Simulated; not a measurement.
# Relaxation around a Cd interstitial in Na₂CdCl₄

A Cd interstitial in Na₂CdCl₄, a crystal with space group Pbam: neutral, in a supercell of 43 atoms. The atoms were relaxed with PBEsol.

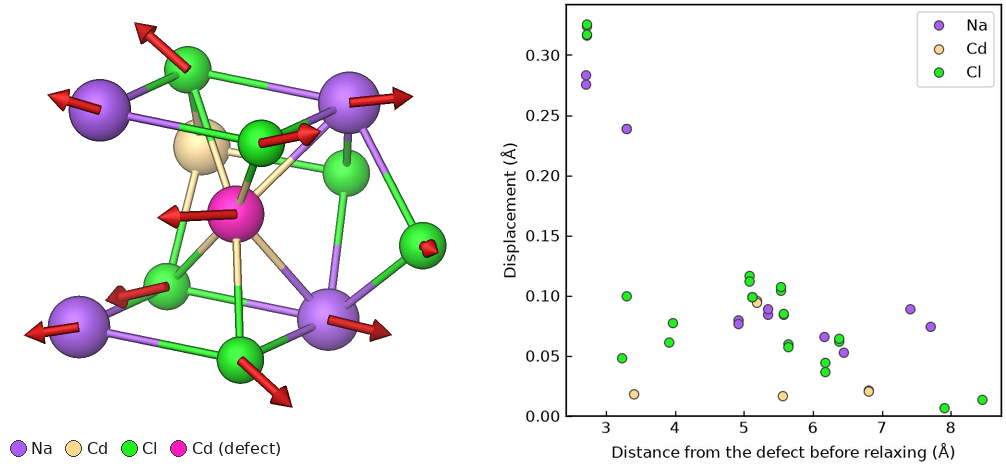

Left: the surroundings of the defect before relaxing, with arrows 4 times as long as the displacements. Right: how far each other atom moves.

The nearest neighbours of the Cd atom are two Na and four Cl. Their distance from it grows from 2.72 to 3.04 Å on average. They don't all do so alike: afterwards they lie between 2.95 and 3.20 Å away. Two Na from farther out come as near as that, 3.22 Å away. Cd itself leaves the site's centre by 0.36 Å. The largest displacement of another atom is 0.33 Å; beyond 3.5 Å, half the shortest distance between a defect and its periodic image, no atom moves by more than 0.12 Å.

The run (relaxation of atoms, PBEsol, Na12Cd7Cl24, 43 atoms, k-mesh 1×1×1, cutoff 420 eV) took 58 s on 4 threads of Arm Neoverse V2, shared host.
